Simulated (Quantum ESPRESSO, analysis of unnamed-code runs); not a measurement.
**AlP (F-43m):O_P (0), modes by finite differences (Quantum ESPRESSO)**

Aim: the highest vibrational modes at O_P in AlP (F-43m), charge 0, from forces under small displacements. Model: a cell of 32 host atoms with 1 P taken out and 1 O put in.

Main program and level: Quantum ESPRESSO 7.5; Quantum ESPRESSO plane-wave DFT, PBE, GBRV 1.5 PBE potentials; relaxation and finite-displacement force constants of a defect supercell.

## 1. Set-up

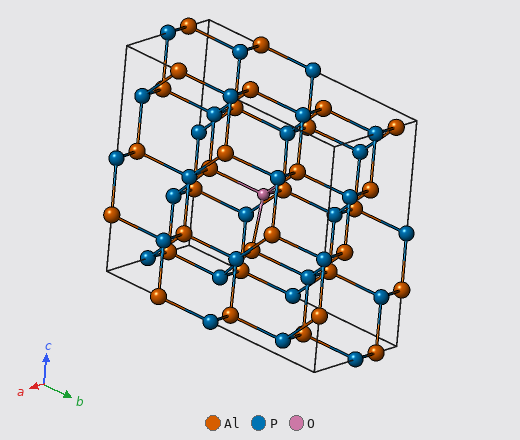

Start, viewed slightly off an axis; aluminium orange, phosphorus blue, oxygen pink. Some periodic images of atoms are drawn too.

The cell holds 32 atoms: 16 Al, 15 P and 1 O. Its edges and angles: a = 9.536 Å, b = 9.536 Å, c = 9.536 Å, α = 109.5°, β = 109.5°, γ = 109.5°. It derives from AlP. Nearest the centre at fractional (0.250, 0.500, 0.500): O23 at 0.15 Å, Al3 at 2.31 Å, Al7 at 2.34 Å, Al12 at 2.43 Å, Al6 at 2.43 Å, P17 at 3.88 Å, P24 at 3.88 Å, P19 at 3.88 Å.

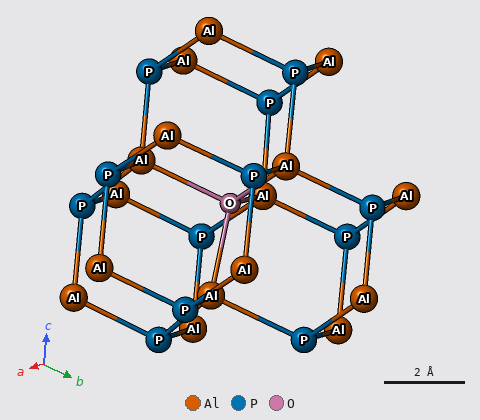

The atoms within 5 Å of the centre.

The host's cell was relaxed beforehand at this level; the supercell's shortest repeat is 9.5 Å, and it is sampled at the zone centre.

## 2. Relaxation

Harmonic modes want a structure without forces; the start is slightly displaced and has no symmetry.

File pw.in:

```
&CONTROL
  calculation = 'relax'
  prefix = 'pwscf'
  outdir = './tmp'
  pseudo_dir = './pseudo'
  tprnfor = .true.
  disk_io = 'low'
  nstep = 90
  forc_conv_thr = 0.00047
  etot_conv_thr = 0.0001
/
&SYSTEM
  ibrav = 0
  nat = 32
  ntyp = 3
  ecutwfc = 45
  ecutrho = 360
  nbnd = 73
  occupations = 'smearing'
  smearing = 'fd'
  degauss = 0.00073499
  nspin = 2
  starting_magnetization(1) = 0.1667
  starting_magnetization(2) = 0.1
  starting_magnetization(3) = 0.0833
  tot_magnetization = 1
  nosym = .true.
/
&ELECTRONS
  conv_thr = 3d-08
  electron_maxstep = 100
  mixing_beta = 0.3
/
&IONS
  ion_dynamics = 'bfgs'
/
ATOMIC_SPECIES
Al    26.9815 al_pbe_v1.uspp.F.UPF
P     30.9738 p_pbe_v1.5.uspp.F.UPF
O     15.9990 o_pbe_v1.2.uspp.F.UPF
CELL_PARAMETERS angstrom
  -5.5057480874    5.5057480874   -5.5057480874
   5.5057480874    5.5057480874    5.5057480874
   5.5057480874   -5.5057480874   -5.5057480874
ATOMIC_POSITIONS crystal
Al     0.0007803890    0.0004086307    0.0003751098
Al     0.0007314752    0.2481674662    0.7501376580
Al     0.0124807410    0.5095379331    0.5037620918
Al     0.0001811130    0.7498220503    0.2486686252
Al     0.2487723518   -0.0011238988    0.7501834438
Al     0.2439613193    0.2455802236    0.5078526043
Al     0.2537610509    0.4782675277    0.2495948255
Al     0.2479039485    0.7479532242   -0.0006897639
Al     0.5031737223   -0.0000411114    0.5036418904
Al     0.4997795805    0.2492001171    0.2491118348
Al     0.5006821495    0.4972648280   -0.0007514193
Al     0.5127260179    0.7517168061    0.7499911282
Al     0.7519997150    0.0011604256    0.2507506864
Al     0.7500635913    0.2499983138   -0.0002390462
Al     0.7482527127    0.4984349326    0.7464802069
Al     0.7510080764    0.7490631219    0.4977298743
P      0.0016866330    0.0018511737    0.2480878210
P     -0.0006840669    0.2484678204   -0.0024192605
P      0.0010208798    0.5006731076    0.7498334493
P      0.0028799695    0.7528685069    0.5018293288
P      0.2491955099   -0.0003544055    0.0001033513
P      0.2494781287    0.2475936565    0.7486500492
O      0.2668148117    0.5139217177    0.5151361697
P      0.2535953196    0.7497987481    0.2516316276
P      0.4981551527   -0.0007634614    0.7476567424
P      0.5000563445    0.2504933805    0.5014411935
P      0.5026584321    0.5017345518    0.2502422417
P      0.5006448163    0.7500666240   -0.0002491622
P      0.7484980983   -0.0017863395    0.4997469516
P      0.7506988686    0.2509842621    0.2485061026
P      0.7513734517    0.5008775884    0.0004300859
P      0.7491979538    0.7514258645    0.7506385290
K_POINTS gamma
```

Started as:

```
$ OMP_NUM_THREADS=1 mpirun -n 4 pw.x -in pw.in > pw.out
```

What it wrote:

```text
[shortened: banners, details of potentials and solvers, and blank lines are left out]
     gamma-point specific algorithms are used
     bravais-lattice index     =            0
     lattice parameter (alat)  =      18.0209  a.u.
     unit-cell volume          =    4505.1121 (a.u.)^3
     number of atoms/cell      =           32
     number of atomic types    =            3
     number of electrons       =       129.00 (up:  65.00, down:  64.00)
     number of Kohn-Sham states=           73
     kinetic-energy cutoff     =      45.0000  Ry
     charge density cutoff     =     360.0000  Ry
     scf convergence threshold =      3.0E-08
     mixing beta               =       0.3000
     number of iterations used =            8  plain     mixing
     energy convergence thresh.=      1.0E-04
     force convergence thresh. =      4.7E-04
     Exchange-correlation= SLA  PW   PBE  PBE
                           (   1   4   3   4   0   0   0)
     nstep                     =           90
     crystal axes: (cart. coord. in units of alat)
               a(1) = (  -0.577350   0.577350  -0.577350 )
               a(2) = (   0.577350   0.577350   0.577350 )
               a(3) = (   0.577350  -0.577350  -0.577350 )
     PseudoPot. # 1 for Al read from file:
     al_pbe_v1.uspp.F.UPF
     Pseudo is Ultrasoft + core correction, Zval =  3.0
[...]
PseudoPot. # 2 for P  read from file:
     p_pbe_v1.5.uspp.F.UPF
     Pseudo is Ultrasoft + core correction, Zval =  5.0
[...]
PseudoPot. # 3 for O  read from file:
     o_pbe_v1.2.uspp.F.UPF
     Pseudo is Ultrasoft + core correction, Zval =  6.0
[...]
atomic species   valence    mass     pseudopotential
     Al                3.00    26.98150     Al( 1.00)
     P                 5.00    30.97380     P ( 1.00)
     O                 6.00    15.99900     O ( 1.00)
     Starting magnetic structure
     atomic species   magnetization
     Al              0.167
     P               0.100
     O               0.083
     No symmetry found
     site n.     atom                  positions (alat units)
         1        Al     tau(   1) = (   0.0000019   0.0004699  -0.0004312  )
         2        Al     tau(   2) = (   0.5759494  -0.2893903  -0.2902349  )
         3        Al     tau(   3) = (   0.5778233   0.0105404  -0.0038711  )
         4        Al     tau(   4) = (   0.5763743   0.2894456   0.2892365  )
[...]
number of k points=     1  Fermi-Dirac smearing, width (Ry)=  0.0007
                       cart. coord. in units 2pi/alat
        k(    1) = (   0.0000000   0.0000000   0.0000000), wk =   1.0000000
     Dense  grid:   259846 G-vectors     FFT dimensions: ( 120, 120, 120)
     Smooth grid:    92053 G-vectors     FFT dimensions: (  80,  80,  80)
     Generating pointlists ...
     new r_m :   0.0975 (alat units)  1.7570 (a.u.) for type    1
     new r_m :   0.0975 (alat units)  1.7570 (a.u.) for type    2
     new r_m :   0.0989 (alat units)  1.7819 (a.u.) for type    3
     starting charge     128.9582, renormalised to     129.0000
     Self-consistent Calculation
     iteration #  1     ecut=    45.00 Ry     beta= 0.30
     total energy              =    -373.30600350 Ry
     estimated scf accuracy    <       2.09641796 Ry
     total magnetization       =     1.00 Bohr mag/cell
     absolute magnetization    =     1.09 Bohr mag/cell
     iteration #  2     ecut=    45.00 Ry     beta= 0.30
     total energy              =    -373.46774815 Ry
     estimated scf accuracy    <       0.51146130 Ry
     total magnetization       =     1.00 Bohr mag/cell
[...]
[... 470 further cycles ...]
[...]
iteration #  5     ecut=    45.00 Ry     beta= 0.30
     total energy              =    -373.65370850 Ry
     estimated scf accuracy    <          1.6E-09 Ry
     total magnetization       =     1.00 Bohr mag/cell
     absolute magnetization    =     1.18 Bohr mag/cell
     iteration #  6     ecut=    45.00 Ry     beta= 0.30
     Magnetic moment per site  (integrated on atomic sphere of radius R)
     atom   1 (R=0.084)  charge=  0.4457  magn=  0.0020
     atom   2 (R=0.084)  charge=  0.4457  magn=  0.0020
     atom   3 (R=0.084)  charge=  0.4313  magn=  0.0096
     atom   4 (R=0.084)  charge=  0.4537  magn=  0.0021
[...]
End of self-consistent calculation
 ------ SPIN UP ------------
          k = 0.0000 0.0000 0.0000 ( 11440 PWs)   bands (ev):
   -14.1111  -6.5841  -5.2910  -5.2890  -5.2685  -5.1742  -5.1661  -5.1648
    -5.1232  -5.1209  -5.0627  -5.0617  -5.0371  -4.5236  -4.4120  -4.4118
    -1.3152  -1.3118  -0.5468  -0.3472  -0.3470  -0.2819   0.3033   0.3434
     0.3990   0.4001   0.4306   0.4318   0.4650   0.4836   0.4839   0.9170
[...]
8.1225
 ------ SPIN DOWN ----------
          k = 0.0000 0.0000 0.0000 ( 11440 PWs)   bands (ev):
   -14.0608  -6.5650  -5.2799  -5.2779  -5.2463  -5.1652  -5.1525  -5.1511
    -5.1154  -5.1131  -5.0494  -5.0484  -5.0274  -4.5079  -4.4061  -4.4059
    -1.2499  -1.2468  -0.4871  -0.3283  -0.3282  -0.2168   0.3592   0.3661
     0.4210   0.4221   0.4530   0.4543   0.5111   0.5114   0.5540   0.9800
[...]
8.1537
     the spin up/dw Fermi energies are     5.7967    5.4456 ev
!    total energy              =    -373.65370850 Ry
     estimated scf accuracy    <          3.0E-10 Ry
     smearing contrib. (-TS)   =      -0.00000000 Ry
     internal energy E=F+TS    =    -373.65370850 Ry
     The total energy is F=E-TS. E is the sum of the following terms:
     one-electron contribution =      24.82535663 Ry
     hartree contribution      =      45.17282573 Ry
     xc contribution           =    -164.70921945 Ry
     ewald contribution        =    -278.94267141 Ry
     total magnetization       =     1.00 Bohr mag/cell
     absolute magnetization    =     1.18 Bohr mag/cell
     convergence has been achieved in   6 iterations
     Forces acting on atoms (cartesian axes, Ry/au):
     atom    1 type  1   force =     0.00009168    0.00016446    0.00015039
     atom    2 type  1   force =     0.00002189   -0.00003905   -0.00008930
     atom    3 type  1   force =     0.00000072   -0.00000875   -0.00024432
     atom    4 type  1   force =    -0.00007624    0.00003536   -0.00001122
[...]
Total force =     0.001490     Total SCF correction =     0.000028
     Energy error            =      4.5E-06 Ry
     Gradient error          =      4.9E-04 Ry/Bohr
     number of scf cycles    =  53
     number of bfgs steps    =  52
     energy             old  =    -373.6537039989 Ry
     energy             new  =    -373.6537085001 Ry
     CASE: energy            _new < energy            _old
     new trust radius        =       0.0026215787 bohr
     new conv_thr            =       0.0000000003 Ry
ATOMIC_POSITIONS (crystal)
Al              -0.0042853145       -0.0026255211       -0.0042596426
Al               0.0027304667        0.2535043284        0.7564020788
Al               0.0363310476        0.5109539953        0.5003091022
Al               0.0008603266        0.7473298025        0.2497202786
[...]
Generating pointlists ...
     Self-consistent Calculation
     iteration #  1     ecut=    45.00 Ry     beta= 0.30
     total energy              =    -373.65371229 Ry
     estimated scf accuracy    <       0.00000110 Ry
     total magnetization       =     1.00 Bohr mag/cell
     absolute magnetization    =     1.18 Bohr mag/cell
     iteration #  2     ecut=    45.00 Ry     beta= 0.30
     total energy              =    -373.65371232 Ry
     estimated scf accuracy    <       0.00000035 Ry
     total magnetization       =     1.00 Bohr mag/cell
[...]
iteration #  5     ecut=    45.00 Ry     beta= 0.30
     total energy              =    -373.65371242 Ry
     estimated scf accuracy    <          1.1E-09 Ry
     total magnetization       =     1.00 Bohr mag/cell
     absolute magnetization    =     1.18 Bohr mag/cell
     iteration #  6     ecut=    45.00 Ry     beta= 0.30
     Magnetic moment per site  (integrated on atomic sphere of radius R)
     atom   1 (R=0.084)  charge=  0.4457  magn=  0.0020
     atom   2 (R=0.084)  charge=  0.4457  magn=  0.0020
     atom   3 (R=0.084)  charge=  0.4313  magn=  0.0096
     atom   4 (R=0.084)  charge=  0.4538  magn=  0.0021
[...]
End of self-consistent calculation
 ------ SPIN UP ------------
          k = 0.0000 0.0000 0.0000 ( 11440 PWs)   bands (ev):
   -14.1102  -6.5842  -5.2909  -5.2890  -5.2687  -5.1745  -5.1664  -5.1647
    -5.1230  -5.1217  -5.0623  -5.0617  -5.0375  -4.5234  -4.4122  -4.4119
    -1.3148  -1.3108  -0.5469  -0.3471  -0.3469  -0.2819   0.3029   0.3435
     0.3992   0.3999   0.4307   0.4315   0.4655   0.4833   0.4836   0.9175
[...]
8.1226
 ------ SPIN DOWN ----------
          k = 0.0000 0.0000 0.0000 ( 11440 PWs)   bands (ev):
   -14.0601  -6.5651  -5.2798  -5.2779  -5.2465  -5.1655  -5.1529  -5.1511
    -5.1152  -5.1139  -5.0490  -5.0484  -5.0278  -4.5078  -4.4064  -4.4061
    -1.2496  -1.2459  -0.4874  -0.3282  -0.3280  -0.2169   0.3589   0.3662
     0.4211   0.4219   0.4532   0.4540   0.5109   0.5112   0.5543   0.9804
[...]
8.1539
     the spin up/dw Fermi energies are     5.7969    5.4459 ev
!    total energy              =    -373.65371242 Ry
     estimated scf accuracy    <          2.2E-10 Ry
     smearing contrib. (-TS)   =      -0.00000000 Ry
     internal energy E=F+TS    =    -373.65371242 Ry
     The total energy is F=E-TS. E is the sum of the following terms:
     one-electron contribution =      24.82789773 Ry
     hartree contribution      =      45.17142033 Ry
     xc contribution           =    -164.70924210 Ry
     ewald contribution        =    -278.94378838 Ry
     total magnetization       =     1.00 Bohr mag/cell
     absolute magnetization    =     1.18 Bohr mag/cell
     convergence has been achieved in   6 iterations
     Forces acting on atoms (cartesian axes, Ry/au):
     atom    1 type  1   force =     0.00009414    0.00013675    0.00011512
     atom    2 type  1   force =    -0.00006870   -0.00007682   -0.00008537
     atom    3 type  1   force =     0.00002380    0.00009329   -0.00026498
     atom    4 type  1   force =    -0.00004724    0.00001864    0.00014899
[...]
Total force =     0.001309     Total SCF correction =     0.000027
     Energy error            =      3.9E-06 Ry
     Gradient error          =      4.4E-04 Ry/Bohr
     bfgs converged in  54 scf cycles and  53 bfgs steps
     (criteria: energy <  1.0E-04 Ry, force <  4.7E-04 Ry/Bohr)
     End of BFGS Geometry Optimization
     Final energy             =    -373.6537124205 Ry
Begin final coordinates
ATOMIC_POSITIONS (crystal)
Al              -0.0042853145       -0.0026255211       -0.0042596426
Al               0.0027304667        0.2535043284        0.7564020788
Al               0.0363310476        0.5109539953        0.5003091022
Al               0.0008603266        0.7473298025        0.2497202786
[...]
End final coordinates
   JOB DONE.
```

It took 24 min on 4 MPI ranks of Arm Neoverse V2, shared host; peak memory 1.4 GiB; 1.6 h of CPU time.

Step by step (22 of 54):

| step | energy less that of the first step (eV) |
| --- | --- |
| 0 | 0.0000 |
| 3 | -0.8917 |
| 5 | -1.1168 |
| 8 | -1.2143 |
| 10 | -1.2202 |
| 13 | -1.2246 |
| 15 | -1.2262 |
| 18 | -1.2278 |
| 20 | -1.2293 |
| 23 | -1.2360 |
| 25 | -1.2398 |
| 28 | -1.2437 |
| 30 | -1.2513 |
| 33 | -1.2788 |
| 35 | -1.3157 |
| 38 | -1.3554 |
| 40 | -1.3876 |
| 43 | -1.4064 |
| 45 | -1.4120 |
| 48 | -1.4153 |
| 50 | -1.4158 |
| 53 | -1.4160 |

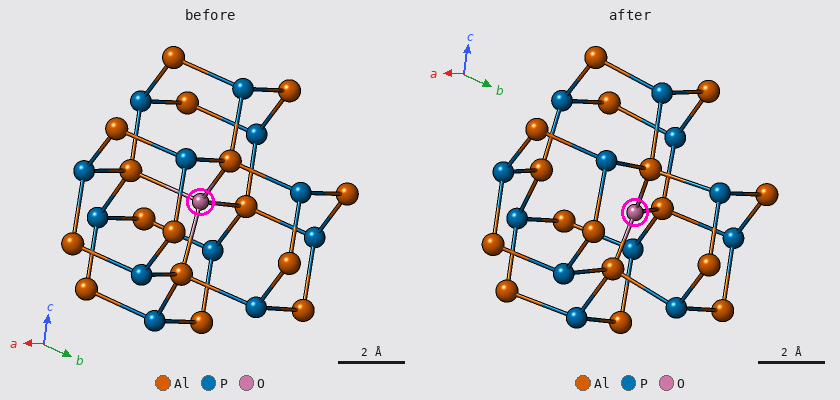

Before and after: the atoms that start within 5 Å of the centre. O23, which moves most, is ringed if it is among them.

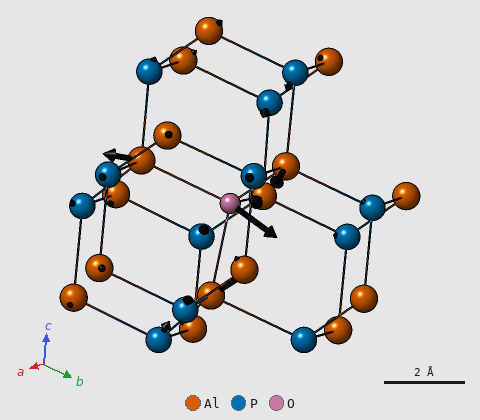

Displacements in the relaxation near the centre, exaggerated; the longest in the cell stands for 0.53 Å.

The atoms that moved most (Å):

| atom | dx | dy | dz | length |
| --- | --- | --- | --- | --- |
| O23 | 0.241 | 0.235 | 0.404 | 0.526 |
| Al7 | 0.388 | -0.033 | -0.005 | 0.390 |
| Al12 | -0.078 | -0.207 | 0.301 | 0.374 |
| Al6 | -0.246 | -0.083 | -0.169 | 0.310 |
| Al3 | -0.143 | 0.158 | -0.105 | 0.237 |
| P18 | 0.089 | 0.018 | -0.099 | 0.134 |
| P27 | 0.079 | -0.099 | 0.008 | 0.127 |
| P30 | 0.015 | 0.066 | -0.101 | 0.122 |

The relaxed structure:

```
CELL_PARAMETERS angstrom
-5.50575 5.50575 -5.50575
5.50575 5.50575 5.50575
5.50575 -5.50575 -5.50575
ATOMIC_POSITIONS crystal
Al 0.99571 0.99737 0.99574
Al 0.00273 0.25350 0.75640
Al 0.03633 0.51095 0.50031
Al 0.00086 0.74733 0.24972
Al 0.25168 0.99820 0.75125
Al 0.25181 0.21574 0.50089
Al 0.25122 0.51059 0.28528
Al 0.25164 0.74568 0.00028
Al 0.50239 0.99779 0.50043
Al 0.50746 0.25330 0.25172
Al 0.50048 0.50235 0.00568
Al 0.46656 0.72580 0.71553
Al 0.74710 0.99752 0.24472
Al 0.75178 0.24582 0.00081
Al 0.75641 0.50211 0.74945
Al 0.75147 0.74563 0.50072
P 0.99706 0.99532 0.24580
P 0.00989 0.25818 0.01466
P 0.00749 0.49994 0.74188
P 0.00350 0.74836 0.50048
P 0.25163 0.99870 0.00241
P 0.25171 0.25022 0.75573
O 0.25148 0.55719 0.50037
P 0.25148 0.74800 0.25225
P 0.49975 0.99623 0.74864
P 0.50657 0.24989 0.50061
P 0.49298 0.49990 0.25669
P 0.49589 0.74411 0.98632
P 0.75373 0.99865 0.50056
P 0.76589 0.25829 0.25905
P 0.74956 0.49670 0.99864
P 0.73727 0.74387 0.74484
```

From the first step to the last the energy fell by 1.416 eV, and the largest move was 0.53 Å (O23).

[end of part 1 of 2]

[Logs are printed without paths, hosts, clocks, repeated set-up lines and the standing remarks that a program may print on its own settings, such as how far it seeks lower states.]

[Hosts, paths, dates, database ids (printed as entryN), source tags and the programs' standing remarks are cut or masked in the printed files.]
